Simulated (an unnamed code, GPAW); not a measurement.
# Accuracy in the optics of WSeS (model structure)

Aim: to see which settings the spectrum of WSeS (model structure) depends on. The cell was made here by substitution or stacking, whether or not such a phase is known. The cell is first relaxed with the unnamed code.

Calculated with GPAW 26.7.0; DFT, RPBE, plane-wave PAW (GPAW data sets), scalar-relativistic, RPA, optical limit.

### Step 1. The starting structure

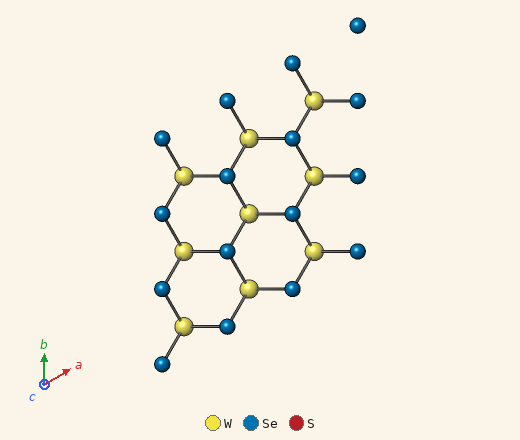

The cell as given, from above (tungsten yellow, selenium blue, sulfur red). 3×3×1 cells are drawn. Bonds to atoms that aren't drawn are left out. S lies hidden behind other atoms in this view. Some periodic images of atoms are drawn too.

The cell holds 3 atoms: 1 W, 1 Se and 1 S. Cell: a = 3.273 Å, b = 3.273 Å, c = 30.288 Å, α = 90.0°, β = 90.0°, γ = 60.0°. The S of the upper face replaced by Se in a single layer of WS2. Vacuum lies along c. The height across the vacuum is the one that the program set for its solve, not the one typed.

### Step 2. Relaxation

The structure was built or cut out here, so it is relaxed before any spectrum is computed.

This step: DFT, RPBE, plane-wave PAW, default files, scalar-relativistic, relaxation (unnamed code).

input.yaml reads:

```yaml
crystal:
  lattice:
    - [3.2726048412, 0.0, 0.0]
    - [1.6363024206, 2.834158929, 0.0]
    - [0.0, 0.0, 19.130357]
  atoms:
    - { symbol: W, position: [0.3333333333, 0.3333333333, 0.4989817] }
    - { symbol: Se, position: [0.0, 0.0, 0.58478563] }
    - { symbol: S, position: [0.0, 0.0, 0.41521437] }
  periodic: [true, true, false]
kpoints:
  mp_grid: { grid: [8, 8, 1] }
scf:
  occupations: { method: fermi_dirac, width: 0.05 }
hamiltonian:
  xc: rpbe
output:
  forces: true
  stress: true
relax:
  f_tol: 0.02
  max_steps: 50
  cell: {}
```

Run with:

```bash
dft run input.yaml --threads 1 --pin off --max-ram 4096MiB --backend cpu --events-out ev --progress --plain --runs-dir out
```

Numbers of over 12 decimals in the logs are rounded to 6 here.

The log of the run:

```text
[...]
F+E_penalty+E_count = -16780.23556452 eV   max|allowed force component| = 6.336e-3 eV/Å   (the final SCF, on the basis selected at the relaxed cell)
  cell:  # Å, volume = 281.7791 Å³
    - [3.277588, 0, 0]
    - [1.638794, 2.838475, 0]
    - [0, 0, 30.287917]
  atoms:
    - { symbol: W, position: [0.333333, 0.333333, 0.313661] }
    - { symbol: Se, position: [-5.122633586062538e-18, 1.953170136088153e-17, 0.370241] }
    - { symbol: S, position: [-5.428532873710377e-18, 1.953170136088153e-17, 0.262880] }
[key lines of the parts left out:]
SCF converged after 8 iterations
Free energy (F): -16780.235565 eV
Fermi energy:    -4.460839 eV
P = ½ c Tr σ = 0.0047 N/m
```

Run time: 30 s. Hardware: 1 thread of Arm Neoverse V2, shared host; peak memory 0.45 GiB.

With the open boundary the program solves in a cell lengthened to 30.3 Å along the normal; volumes below are of that cell.

Relaxation path:

| step | energy less that of the first step (eV) | largest force component (eV/Å) | volume (Å³) |
| --- | --- | --- | --- |
| 1 | 0.0000 | 2.0027 | 280.92 |
| 2 | -0.0379 | 1.2122 | 282.45 |
| 3 | -0.0686 | 0.0678 | 282.56 |
| 4 | -0.0689 | 0.0275 | 281.47 |
| 5 | -0.0689 | 0.0064 | 281.78 |
| 6* | -0.0690 | 0.0063 | 281.78 |

Relaxation steps marked * repeat the geometry before them on a plane-wave basis chosen anew for their cell, so energy and pressure can jump there.

Forces are held to the 6 operations that the run works with; a distortion that breaks them can't arise in this run.

| cell as run | before | after | change |
| --- | --- | --- | --- |
| a (Å) | 3.273 | 3.278 | +0.2 % |
| b (Å) | 3.273 | 3.278 | +0.2 % |

The atoms that moved most (Å, along periodic axes as changes of fractional coordinates times the final cell, across vacuum about the mean position):

| atom | dx | dy | dz | length |
| --- | --- | --- | --- | --- |
| W1 | 0.000 | 0.000 | -0.046 | 0.046 |
| Se2 | 0.000 | 0.000 | 0.027 | 0.027 |
| S3 | 0.000 | 0.000 | 0.019 | 0.019 |

The relaxed structure:

```
W Se S
1.0
     3.27759    0.00000    0.00000
     1.63879    2.83847    0.00000
     0.00000    0.00000   30.28792
W Se S
1 1 1
Cartesian
  1.6388 0.9462 9.5001
  0.0000 0.0000 11.2138
  0.0000 0.0000 7.9621
```

The relaxation ends with a largest force component of 0.0063 eV/Å.

### Step 3. Ground state

First the ground state: is it a metal or has it a gap?

This step: DFT, RPBE, plane-wave PAW (GPAW data sets), scalar-relativistic, ground state (GPAW 26.7.0).

The cell differs from the one that the last finished run ended in (c 30.288 → 19.130 Å).

gs.py reads:

```python
from ase import Atoms
from ase.dft.bandgap import bandgap
from gpaw import GPAW, PW, FermiDirac

atoms = Atoms(['W', 'Se', 'S'],
              cell=[[3.277588124466, 0.000000000029, 0.000000000000],
                    [1.638794062208, 2.838474578944, 0.000000000000],
                    [0.000000000000, 0.000000000000, 19.130357000000]],
              scaled_positions=[[0.333333333333, 0.333333333333, 0.495409514700],
                                [1.000000000000, 0.000000000000, 0.584989728300],
                                [1.000000000000, 0.000000000000, 0.415010271700]],
              pbc=[True, True, False])
atoms.calc = GPAW(mode=PW(450), xc='RPBE', kpts={'size': (8, 8, 1), 'gamma': True},
                  occupations=FermiDirac(0.05), maxiter=150, txt='gs.txt')
print('energy (eV)', atoms.get_potential_energy())
print('Fermi level (eV)', atoms.calc.get_fermi_level())
print('valence electrons', atoms.calc.get_number_of_electrons())
print('gap (eV)', bandgap(atoms.calc, output=None)[0])
print('direct gap (eV)', bandgap(atoms.calc, direct=True, output=None)[0])
atoms.calc.write('gs.gpw')
```

Run with:

```bash
OMP_NUM_THREADS=1 python gs.py
```

The log of the run:

```text
__  _  _
 | _ |_)|_||  |
 |__||  | ||/\| - 26.7.0

Versions:
  Python: 3.12.14
  ASE:    3.29.0
  Numpy:  2.5.5
  Scipy:  1.18.1
  Libxc:  7.0.0

Input parameters:
  mode=PW(ecut=450.000000),
  kpts=MonkhorstPack(size=(8, 8, 1), gamma=True),
  maxiter=150,
  occupations=Occupations(name='fermi-dirac', width=0.05, fixmagmom=False),
  xc=XC(name='RPBE')

Diagonalizing LCAO Hamiltonian
Converting LCAO to pw mode

[...]
|         18 |         4.111 |     0.000 |
|         19 |         4.271 |     0.000 |

Gap: 1.865 eV
Transition (v -> c):
  (s=0, k=0, n=12, [0.00, 0.00, 0.00]) -> (s=0, k=4, n=13, [0.38, -0.25, 0.00])
Direct/indirect transitions are different
Direct gap: 1.999 eV
Transition at: (s=0, k=4, n=12, [0.38, -0.25, 0.00])
vacuum-level: 4.398  # V

--- standard output ---
energy (eV) -20.024906
Fermi level (eV) -0.072907
valence electrons 26.0
gap (eV) 1.865099
direct gap (eV) 1.998543
[key lines of the parts left out:]
Converged in 15 steps
Free energy:     -20.024906
dipole moment: (-37.021380, -21.374304, 0.052899)  # |e|*Ang
```

Read-outs, printed or worked out from the files:

```
energy                 : -20.02 eV
Fermi energy           : -0.07291 eV
gap on the k-mesh      : 1.865 eV
direct gap on the mesh : 1.999 eV
electrons              : 26
```

There is a gap, 1.87 eV on this mesh (points off the mesh can give less), so no carriers' term is needed.

### Step 4. Bands for the response

The response needs many more empty bands than the density does.

This step: DFT, RPBE, plane-wave PAW (GPAW data sets), scalar-relativistic, bands at fixed density (GPAW 26.7.0).

nscf.py reads:

```python
from ase.dft.bandgap import bandgap
from gpaw import GPAW, FermiDirac

calc = GPAW('gs.gpw').fixed_density(kpts={'size': (24, 24, 1), 'gamma': True}, nbands=52, convergence={'bands': 46},
                                    occupations=FermiDirac(0.001), txt='nscf.txt')
print('gap (eV)', bandgap(calc, output=None)[0])
print('direct gap (eV)', bandgap(calc, direct=True, output=None)[0])
print('top band over the Fermi level (eV)', min(calc.get_eigenvalues(kpt=k)[45] for k in range(len(calc.get_ibz_k_points()))) - calc.get_fermi_level())
calc.write('full.gpw', mode='all')
```

Run with:

```bash
OMP_NUM_THREADS=1 python nscf.py
```

The log of the run:

```text
Diagonalizing LCAO Hamiltonian
Converting LCAO to pw mode
convergence criteria:
- Maximum integral of absolute [eigenst]ate change: 4e-08 eV^2 / valence electron
maximum number of iterations: 150

SCF iterations
|iter     |      energy | eigst |  dens |
|iter:   1||             | +3.37 |       |
|iter:   2||             | +1.99 |       |
|iter:   3||             | +1.00 |       |
[...]
|iter:  14||             | -6.68 |       |
|iter:  15||             | -7.05 |       |
|iter:  16||             | -7.40c|       |
SCF steps: 16
  __  _  _
 | _ |_)|_||  |
 |__||  | ||/\| - 26.7.0

Versions:
  Python: 3.12.14
  ASE:    3.29.0
  Numpy:  2.5.5
  Scipy:  1.18.1
  Libxc:  7.0.0

Input parameters:
  mode=PW(ecut=450.000000),
  convergence={'bands': 46},
  gpts=array([18, 18, 96]),
  kpts=MonkhorstPack(size=(24, 24, 1), gamma=True),
  maxiter=150,
  nbands=52,
  occupations=Occupations(name='fermi-dirac', width=0.001, fixmagmom=False),
  parallel={},
  xc=XC(name='RPBE')

--- standard output ---
gap (eV) 1.617832
direct gap (eV) 1.617832
top band over the Fermi level (eV) 17.099893
```

This step gave:

```
gap on the k-mesh      : 1.618 eV
direct gap on the mesh : 1.618 eV
```

### Step 5. Dielectric function, RPA

Local fields let the induced charge screen the field inside the cell, which as a rule lowers ε, most along directions where the density is uneven.

This step: DFT, RPBE, plane-wave PAW (GPAW data sets), scalar-relativistic, RPA, optical limit (GPAW 26.7.0).

df.py reads:

```python
from gpaw.response.df import DielectricFunction

df = DielectricFunction('full.gpw', frequencies={'type': 'nonlinear', 'domega0': 0.03, 'omega2': 8},
                        ecut=50,
                        eta=0.1,
                        nbands=46,
                        truncation='2D',
                        txt='df.txt')
for direction in ['x', 'z']:
    df.get_polarizability(xc='RPA', direction=direction, filename=f'df_{direction}.csv')
```

Run with:

```bash
OMP_NUM_THREADS=1 python df.py
```

The log of the run:

```text
Using integrator: PointIntegrator
NonLinearFrequencyDescriptor(from 0.000 to 97.120 eV, 538 points)
Nonperiodic BCs:  [False False  True]
Using integrator: PointIntegrator
NonLinearFrequencyDescriptor(from 0.000 to 97.120 eV, 538 points)
Nonperiodic BCs:  [False False  True]

Calculating chi0 body with:
    Ground state adapter containing:
    Number of spins: 1
    Number of kpoints: 576
    Number of irreducible kpoints: 61
    Number of completely occupied states: 13
    Number of partially occupied states: 13

    Linear response parametrization:
    q_c: [0.0, 0.0, 0.0]
[...]
Calculating chi0 optical extensions with:
    Ground state adapter containing:
    Number of spins: 1
    Number of kpoints: 576
    Number of irreducible kpoints: 61
    Number of completely occupied states: 13
    Number of partially occupied states: 13

    Linear response parametrization:
    Number of frequency points: 538
    Planewave cutoff: 50.0
    Number of bands: 46
    Number of planewaves: 125
    Broadening (eta): 0.1
Integrating chi0 head and wings.

Symmetries of q_c:
    Direct symmetries (Uq -> q): 6
    Indirect symmetries (TUq -> q): 6
In total 12 allowed symmetries.

61 groups of equivalent kpoints. 89.409722% reduction.

Integral kind: spectral function wings
```

This step gave:

- static polarisability along x: 6.088 Å
- strongest absorbance peak: 4.007 eV
- peak absorbance: 17.23 %

The absorbance of the free sheet, E ∥ x has structure finer than the step of the table below, so its rows give means over 1 eV, whole bins alone (the curve runs from 0 to 17.1 eV). Peaks (eV: height): 3.0: 16.9, 4.0: 17.2, 6.4: 14.6, 11.0: 11.1.

Values under the direct gap are tails of Lorentzian lines. Table of absorbance of the free sheet, E ∥ x by photon energy; means over each step:

| photon energy (eV) | absorbance of the free sheet, E ∥ x (%) |
| --- | --- |
| 1 | 0.163 |
| 2 | 3.39 |
| 3 | 14.1 |
| 4 | 15.1 |
| 5 | 13.1 |
| 6 | 13.2 |
| 7 | 11.9 |
| 8 | 9.09 |
| 9 | 8.83 |
| 10 | 9.75 |
| 11 | 10.3 |
| 12 | 9.14 |
| 13 | 8.01 |
| 14 | 6.70 |
| 15 | 5.93 |
| 16 | 5.08 |

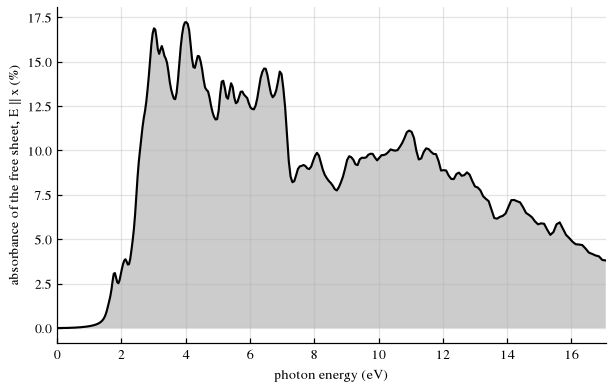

Absorbance of the free sheet, E ∥ x against photon energy.

### Step 6. Scissors of 1.5 eV

The gap is opened by hand; the transitions move up and the static response falls.

Edit df.py of step 5 so:

```diff
@@ -7,4 +7,5 @@
                         truncation='2D',
+                        eshift=1.5,
                         txt='df.txt')
-for direction in ['x', 'z']:
+for direction in ['x']:
     df.get_polarizability(xc='RPA', direction=direction, filename=f'df_{direction}.csv')
```

Run with:

```bash
OMP_NUM_THREADS=1 python df.py
```

The log of the run:

```text
Using integrator: PointIntegrator
NonLinearFrequencyDescriptor(from 0.000 to 97.120 eV, 538 points)
Nonperiodic BCs:  [False False  True]
Using integrator: PointIntegrator
NonLinearFrequencyDescriptor(from 0.000 to 97.120 eV, 538 points)
Nonperiodic BCs:  [False False  True]

Calculating chi0 body with:
    Ground state adapter containing:
    Number of spins: 1
    Number of kpoints: 576
    Number of irreducible kpoints: 61
    Number of completely occupied states: 13
    Number of partially occupied states: 13

    Linear response parametrization:
    q_c: [0.0, 0.0, 0.0]
[...]
Calculating chi0 optical extensions with:
    Ground state adapter containing:
    Number of spins: 1
    Number of kpoints: 576
    Number of irreducible kpoints: 61
    Number of completely occupied states: 13
    Number of partially occupied states: 13

    Linear response parametrization:
    Number of frequency points: 538
    Planewave cutoff: 50.0
    Number of bands: 46
    Number of planewaves: 125
    Broadening (eta): 0.1
Integrating chi0 head and wings.

Symmetries of q_c:
    Direct symmetries (Uq -> q): 6
    Indirect symmetries (TUq -> q): 6
In total 12 allowed symmetries.

61 groups of equivalent kpoints. 89.409722% reduction.

Integral kind: spectral function wings
```

This step gave:

| Item | Value |
| --- | --- |
| static polarisability along x | 4.415 Å |
| strongest absorbance peak | 4.528 eV |
| peak absorbance | 23.27 % |

The absorbance of the free sheet has structure finer than the step of the table below, so its rows give means over 1 eV, whole bins alone (the curve runs from 0 to 17.1 eV). Peaks (eV: height): base run 3.0: 16.9, 4.0: 17.2, 6.4: 14.6, 11.0: 11.1; scissors of 1.5 eV 4.5: 23.3, 5.5: 22.1, 12.5: 12.5.

The runs together. Absorbance of the free sheet against photon energy; means over each step:

| photon energy (eV) | base run (%) | scissors of 1.5 eV (%) |
| --- | --- | --- |
| 1 | 0.163 | 0.0253 |
| 2 | 3.39 | 0.146 |
| 3 | 14.1 | 2.34 |
| 4 | 15.1 | 12.7 |
| 5 | 13.1 | 20.3 |
| 6 | 13.2 | 18.2 |
| 7 | 11.9 | 16.2 |
| 8 | 9.09 | 16.2 |
| 9 | 8.83 | 11.3 |
| 10 | 9.75 | 10.0 |
| 11 | 10.3 | 10.9 |
| 12 | 9.14 | 11.5 |
| 13 | 8.01 | 11.1 |
| 14 | 6.70 | 9.57 |
| 15 | 5.93 | 7.68 |
| 16 | 5.08 | 7.34 |

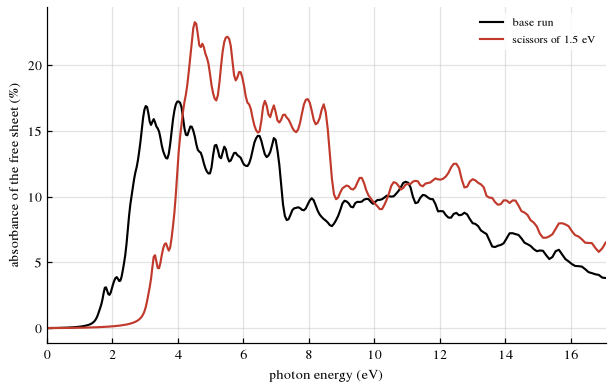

Absorbance of the free sheet, plotted against photon energy.

The static polarisability goes from 6.09 to 4.42 Å and the strongest peak, at 4.01 eV before, now lies at 4.53 eV.

### Step 7. Broadening, 0.5 eV

Only the lines' width or shape changes, not the transitions.

Edit df.py of step 6 so:

```diff
@@ -4,6 +4,5 @@
                         ecut=50,
-                        eta=0.1,
+                        eta=0.5,
                         nbands=46,
                         truncation='2D',
-                        eshift=1.5,
                         txt='df.txt')
```

Run with:

```bash
OMP_NUM_THREADS=1 python df.py
```

The log of the run:

```text
Using integrator: PointIntegrator
NonLinearFrequencyDescriptor(from 0.000 to 97.120 eV, 538 points)
Nonperiodic BCs:  [False False  True]
Using integrator: PointIntegrator
NonLinearFrequencyDescriptor(from 0.000 to 97.120 eV, 538 points)
Nonperiodic BCs:  [False False  True]

Calculating chi0 body with:
    Ground state adapter containing:
    Number of spins: 1
    Number of kpoints: 576
    Number of irreducible kpoints: 61
    Number of completely occupied states: 13
    Number of partially occupied states: 13

    Linear response parametrization:
    q_c: [0.0, 0.0, 0.0]
[...]
Calculating chi0 optical extensions with:
    Ground state adapter containing:
    Number of spins: 1
    Number of kpoints: 576
    Number of irreducible kpoints: 61
    Number of completely occupied states: 13
    Number of partially occupied states: 13

    Linear response parametrization:
    Number of frequency points: 538
    Planewave cutoff: 50.0
    Number of bands: 46
    Number of planewaves: 125
    Broadening (eta): 0.5
Integrating chi0 head and wings.

Symmetries of q_c:
    Direct symmetries (Uq -> q): 6
    Indirect symmetries (TUq -> q): 6
In total 12 allowed symmetries.

61 groups of equivalent kpoints. 89.409722% reduction.

Integral kind: spectral function wings
```

Numbers from this step:

```
static polarisability along x : 5.960 Å
strongest absorbance peak     : 4.131 eV
peak absorbance               : 13.61 %
```

The absorbance of the free sheet has structure finer than the step of the table below, so its rows give means over 1 eV, whole bins alone (the curve runs from 0 to 17.1 eV). Peaks (eV: height): base run 3.0: 16.9, 4.0: 17.2, 6.4: 14.6, 11.0: 11.1; broadening, 0.5 eV 4.1: 13.6.

The runs together. Table of absorbance of the free sheet by photon energy; means over each step:

| photon energy (eV) | base run (%) | broadening, 0.5 eV (%) |
| --- | --- | --- |
| 1 | 0.163 | 0.542 |
| 2 | 3.39 | 3.78 |
| 3 | 14.1 | 10.7 |
| 4 | 15.1 | 13.3 |
| 5 | 13.1 | 12.8 |
| 6 | 13.2 | 12.6 |
| 7 | 11.9 | 11.6 |
| 8 | 9.09 | 9.61 |
| 9 | 8.83 | 9.25 |
| 10 | 9.75 | 9.67 |
| 11 | 10.3 | 9.86 |
| 12 | 9.14 | 9.06 |
| 13 | 8.01 | 7.99 |
| 14 | 6.70 | 6.97 |
| 15 | 5.93 | 6.22 |
| 16 | 5.08 | 5.35 |

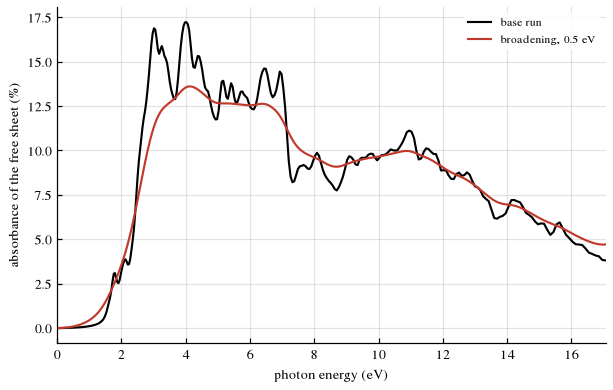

Absorbance of the free sheet against photon energy.

The static polarisability goes from 6.09 to 5.96 Å and the strongest peak goes from 4.01 to 4.13 eV.

[end of part 1 of 2]

[Machine, clock and banner lines and Python warnings are left out of the logs.]

[Logs are printed without paths, hosts, clocks, repeated set-up lines and the standing remarks that a program may print on its own settings, such as how far it seeks lower states.]

[Hosts, paths, dates, database ids (printed as entryN), source tags and the programs' standing remarks are cut or masked in the printed files.]
